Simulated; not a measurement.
# Cost against accuracy in the optics of CuRhS2 (model structure), part 2 of 2

How far do the settings move the optical read-outs of CuRhS2 (model structure)? The cell was made here by substitution or stacking, whether or not such a phase is known. It was built so: All O replaced by S in the R-3m structure of CuRhO2.

DFT, PBE, plane-wave PAW, default files, scalar-relativistic, independent-particle optical response without local fields.

So far, electronic dielectric constant ε∞, mean over x, y and z (by symmetry where fewer were run): step 3 (spectrum) 14.8.

### 6. Line width, 0.03 eV

Only the lines' width or shape changes, not the transitions.

This step: DFT, PBE, plane-wave PAW, default files, scalar-relativistic, independent-particle optical response without local fields.

File input.yaml:

```yaml
crystal:
  lattice:
    - [1.793032058, 1.0352075413, 6.6532239887]
    - [-1.793032058, 1.0352075413, 6.6532239887]
    - [0.0, -2.0704150827, 6.6532239887]
  atoms:
    - { symbol: Rh, position: [0.5, 0.5, 0.5] }
    - { symbol: Cu, position: [0.0, 0.0, 0.0] }
    - { symbol: S, position: [0.892307537, 0.892307537, 0.892307537] }
    - { symbol: S, position: [0.107692463, 0.107692463, 0.107692463] }
kpoints:
  mp_grid: { grid: [7, 7, 7] }
scf:
  occupations: { method: fixed }
hamiltonian:
  xc: pbe
  pseudopotentials: { kind: paw }
output:
  optics:
    e_range: [0, 20]
    de: 0.05
    sigma: 0.03
    nscf_kmesh: { grid: [10, 10, 10] }
    bands: auto
```

Started as:

```bash
$ dft run input.yaml --threads 2 --pin off --max-ram 5120MiB --backend cpu --events-out ev --progress --plain --runs-dir out
```

Numbers of over 12 decimals in the logs are rounded to 6 here.

The log of the run:

```text
[...]
Crystal: 4 atoms, lattice volume = 74.097 Å³
Basis set: ecut = 420 eV, 1433 PW (Γ), FFT grids on a1−a3, a2−a3, a3
Bands: 29, of which v1, the nominal top of the filled ones, is band 24 counted from 1 (23 counted from 0)
[...]
k-points: 44 of 343
[...]
SCF 1 converged in 13 iterations: F = -14833.615226 eV  dr2 = 1.04e-12
[...]
SCF converged after 13 iterations
Free energy (F): -14833.615226 eV
[...]
Fermi energy:    9.235088 eV
[...]
(head of the table of spectra)
# eps_inf(xx yy zz) = 14.580093 14.580093 15.161050
# eps_inf_bands = all
# eps_inf_summed_bands(xx yy zz) = 14.558314 14.558314 15.140213
# eps_inf_completed(xx yy zz) = 14.580093 14.580093 15.161050
# k_sum = mesh_cells
# eps2_relative_error = 0.0039
# eps_inf_relative_error = 0.0037
# f_sum_n_eff(xx yy zz) = 31.173884 31.173884 31.430971 of n_electrons = 48.000000
# f_sum_n_eff_momentum_only(xx yy zz) = 25.933109 25.933109 26.013049
# n_bands = 111
# n_bands_set_by = photon_energy
# valid_up_to_ev = 54.548238
# evaluated_top_ev = 169.400000
# all_electron_strengths = true
# band_completion = completed
# lanczos_steps = 5
# wanted_up_to_ev = 38.907105
# change_inside_cells = 0.0001 (estimated)
```

Run time: 3.8 min. Hardware: 2 threads of Arm Neoverse V2, shared host; peak memory 2.4 GiB; 5.9 min of CPU time.

This step gave:

- electronic dielectric constant ε∞, mean over x, y and z (by symmetry where fewer were run): 14.77
- absorption onset, first axis (α over 10⁴ cm⁻¹, or the direct gap if that lies higher): 1.040 eV
- main peak of Im epsilon, first axis: 2.351 eV
- photocurrent from vertical transitions in a film 500 nm thick on a perfect mirror (two passes), AM1.5G, no front reflection, all carriers collected: 45.59 mA/cm²
- least direct gap on the mesh: 1.040 eV
- spectra valid up to: 54.5482 eV
- program's estimate of the k-sum error in Im epsilon: 0.39 %
- electrons in the f-sum: 31.17

The Im ε, E ∥ x or y has structure finer than the step of the table below, so its rows give means over 2 eV, whole bins alone (the curve runs from 0 to 20 eV). Peaks (eV: height): base run 2.4: 20.1; line width, 0.03 eV 2.4: 21.4.

The runs together, line E ∥ x or y. Table of Im ε, E ∥ x or y by photon energy; means over each step:

| photon energy (eV) | base run | line width, 0.03 eV |
| --- | --- | --- |
| 2 | 12.4 | 12.4 |
| 4 | 9.67 | 9.70 |
| 6 | 3.84 | 3.81 |
| 8 | 4.00 | 4.01 |
| 10 | 3.13 | 3.11 |
| 12 | 3.60 | 3.61 |
| 14 | 2.14 | 2.14 |
| 16 | 1.14 | 1.14 |
| 18 | 0.672 | 0.670 |

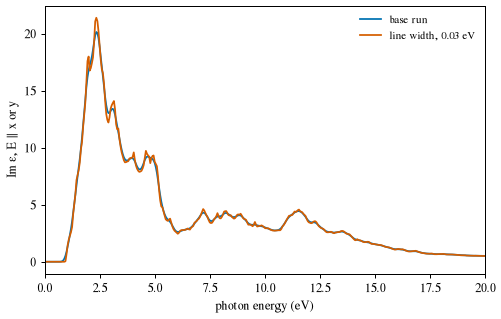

Im ε, E ∥ x or y against photon energy.

ε∞ stays at 14.8, the least direct gap stays at 1.04 eV, the onset stays at 1.04 eV and the main peak goes from 2.36 to 2.35 eV, at about the same cost.

### 7. A changed input

In this try the input is made faulty on purpose, to show what that does.

Edit input.yaml of step 6 so:

```diff
@@ -14,2 +14,3 @@
   occupations: { method: fixed }
+  max_iter: 50
 hamiltonian:
@@ -17,2 +18,3 @@
   pseudopotentials: { kind: paw }
+  hubbard: { sites: [{ species: Rh, l: f, u_eff: 4.0 }] }
 output:
@@ -21,3 +23,3 @@
     de: 0.05
-    sigma: 0.03
+    sigma: 0.15
     nscf_kmesh: { grid: [10, 10, 10] }
```

The log of the run:

```text
Error: inconsistent input (hamiltonian.hubbard.sites[].l, hamiltonian.hubbard.sites[].shell): the file of Rh doesn't list 4f, and it can't be added: PBE doesn't bind the shell 4f of the free atom, whose level lies at +1.08 eV. Type an atom or ion with it (hamiltonian.pseudopotentials.projection_atoms), take another file or name another shell
```

Elapsed: 0.11 s, on 2 threads; peak memory 0.09 GiB.

The run ended with an error.

The program's message: “Error: inconsistent input (hamiltonian.hubbard.sites[].l, hamiltonian.hubbard.sites[].shell): the file of Rh doesn't list 4f, and it can't be added: PBE doesn't bind the shell 4f of the free atom, who …”

The change that led to it: hamiltonian.hubbard.

The base run's input doesn't have this fault.

### 8. Runs side by side

Missteps, static runs and runs along another axis are left out of this table.

Times are for 2 threads of Arm Neoverse V2, shared host. The series side by side:

| no. | run | electronic dielectric constant ε∞, mean over x, y and z (by symmetry where fewer were run) | least direct gap on the mesh (eV) | time | memory (GiB) |
| --- | --- | --- | --- | --- | --- |
| 1 | spectrum | 14.80 | 1.040 | 3.2 min | 2.4 |
| 2 | all-electron LAPW (k not converged) | 14.75 | 1.074 | 5.3 min | 1.7 |
| 3 | functional revpbe | 14.52 | 1.069 | 3.6 min | 2.4 |
| 4 | line width, 0.03 eV | 14.77 | 1.040 | 3.8 min | 2.4 |

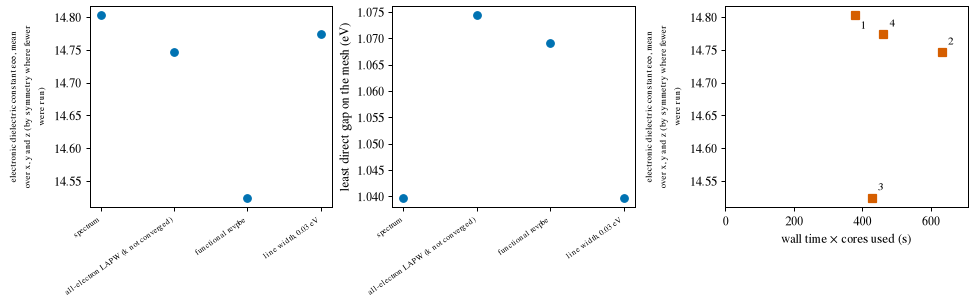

The series as plots; the last panel sets the first result against cost, with the runs numbered as in the table.

### 9. Results

```yaml
electronic_dielectric_constant_eps_infinity_mean_over_x_y_and_z_by_symmetry_where_fewer_were_run_independent_particles: 14.8
absorption_onset_first_axis_alpha_over_1e4_cm_minus1_or_the_direct_gap_if_that_lies_higher: 1.04 eV
main_peak_of_im_epsilon_first_axis: 2.36 eV
photocurrent_from_vertical_transitions_in_a_film_500_nm_thick_on_a_perfect_mirror_two_passes_am1p5g_no_front_reflection_all_carriers_collected: 45.6 mA/cm²
```

ε∞, missteps apart, moves most in “functional revpbe” (-2 %). It changes by under 1 % in “all-electron LAPW” and “line width, 0.03 eV”. Lines 0.15 eV wide carry a tail of absorption under the direct gap, past the threshold already at 0.99 eV. Across the runs of step 8 the electronic dielectric constant ε∞, mean over x, y and z (by symmetry where fewer were run) runs from 14.52 (functional revpbe) to 14.80 (spectrum), while the wall time spans a factor of 1.7. Excitons and phonon-assisted transitions are missing, and so are local fields; PBE gaps are as a rule too small, which pulls the onset down and ε∞ up. In the base run ε includes the program's bounded estimate of what the bands above those summed add.

[Logs are printed without paths, hosts, clocks, repeated set-up lines and the standing remarks that a program may print on its own settings, such as how far it seeks lower states.]

[Hosts, paths, dates, database ids (printed as entryN), source tags and the programs' standing remarks are cut or masked in the printed files.]
